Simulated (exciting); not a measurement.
TiPd

The calculation's input:

```
<input>
  <title>TiPd</title>
  <structure speciespath="./" tshift="false">
    <crystal scale="1">
      <basevect>6.009329076310 0.000000000000 0.000000000000</basevect>
      <basevect>0.000000000000 6.009329076310 0.000000000000</basevect>
      <basevect>0.000000000000 0.000000000000 6.009329076310</basevect>
    </crystal>
    <species speciesfile="Pd.xml" rmt="2.3">
      <atom coord="0.000000000000 0.000000000000 0.000000000000"/>
    </species>
    <species speciesfile="Ti.xml" rmt="2">
      <atom coord="0.500000000000 0.500000000000 0.500000000000"/>
    </species>
  </structure>
  <groundstate do="fromscratch" ngridk="6 6 6" rgkmax="9" gmaxvr="14" lmaxapw="10" lmaxmat="10" lmaxvr="8" xctype="LDA_PW" stype="Fermi Dirac" swidth="0.00183747" nempty="28" ValenceRelativity="iora*" epsengy="1e-05" epspot="1e-05" maxscl="60" outputlevel="high">
    <spin spinorb="true"/>
  </groundstate>
  <properties>
    <bandstructure>
      <plot1d>
        <path steps="80">
          <point coord="0 0 0" label="G"/>
          <point coord="0 0.5 0" label="X"/>
          <point coord="0.5 0.5 0" label="M"/>
          <point coord="0 0 0" label="G"/>
          <point coord="0.5 0.5 0.5" label="R"/>
          <point coord="0 0.5 0" label="X" breakafter="true"/>
          <point coord="0.5 0.5 0" label="M"/>
          <point coord="0.5 0.5 0.5" label="R"/>
        </path>
      </plot1d>
    </bandstructure>
    <chargedensityplot>
      <plot3d>
        <box grid="16 16 16">
          <origin coord="0 0 0"/>
          <point coord="1 0 0"/>
          <point coord="0 1 0"/>
          <point coord="0 0 1"/>
        </box>
      </plot3d>
    </chargedensityplot>
    <elfplot>
      <plot3d>
        <box grid="16 16 16">
          <origin coord="0 0 0"/>
          <point coord="1 0 0"/>
          <point coord="0 1 0"/>
          <point coord="0 0 1"/>
        </box>
      </plot3d>
    </elfplot>
    <exccplot>
      <plot3d>
        <box grid="16 16 16">
          <origin coord="0 0 0"/>
          <point coord="1 0 0"/>
          <point coord="0 1 0"/>
          <point coord="0 0 1"/>
        </box>
      </plot3d>
    </exccplot>
  </properties>
</input>
```

Launched as:

```sh
OMP_NUM_THREADS=1 exciting_smp
```

Below, planes, directions and counts refer to the conventional cell (a = 3.18 Å, b = 3.18 Å, c = 3.18 Å, α = 90.00°, β = 90.00°, γ = 90.00°).

Space group Pm-3m.

These are results of Kohn-Sham DFT of a periodic cell, LDA, spin-orbit coupling, all-electron LAPW+lo, shipped species files (exciting), not measurements.

What will maps of the electron density and electron localisation function show?

Answer. Ti–Pd (2.75 Å): the density is about 0.27 e/Å³ at the midpoint; the ELF is about 0.25 at the midpoint (no shared electron pair shows on this line).

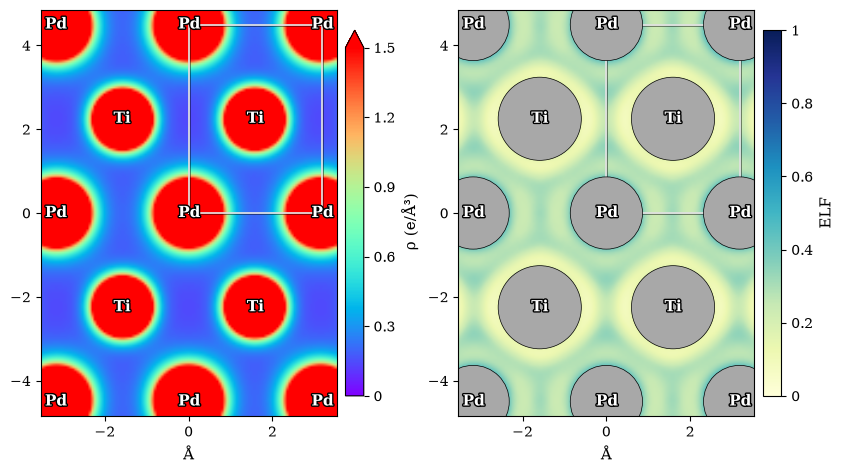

Computed electron density and electron localisation function on the (11̄0) plane of the conventional cell, in this order. Grey discs cover the atomic cores in the ELF map. 

Time and hardware: the LDA band structure with spin-orbit coupling behind this (2 atoms in its input) took 3.5 min of wall time on one thread of Arm Neoverse V1. The host was shared with other jobs.
